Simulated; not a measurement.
# Pt on the B site in BP: how the atoms around it move

Pt on the B site in BP, a crystal with space group F4̄3m: neutral, in a supercell of 54 atoms whose total spin moment was set to 1 μB. The atoms were relaxed with PBE.

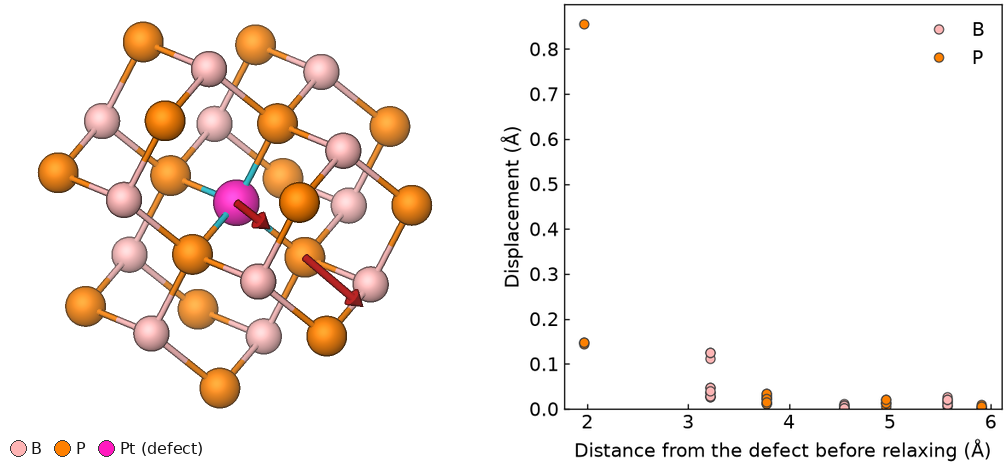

Left: the surroundings of the defect before relaxing, with arrows 2 times as long as the displacements. Right: how far each other atom moves.

The nearest neighbours of the Pt atom are four P. Their distance from it grows from 1.97 to 2.33 Å on average. Pt itself leaves the site's centre by 0.49 Å. The largest displacement of another atom is 0.86 Å; beyond 4.8 Å, half the shortest distance between a defect and its periodic image, no atom moves by more than 0.03 Å.

The run (relaxation of atoms, PBE, spin-polarised, B26P27Pt, 54 atoms, k-mesh 1×1×1, cutoff 420 eV) took 2.8 min on 4 threads of Arm Neoverse V1, shared host.
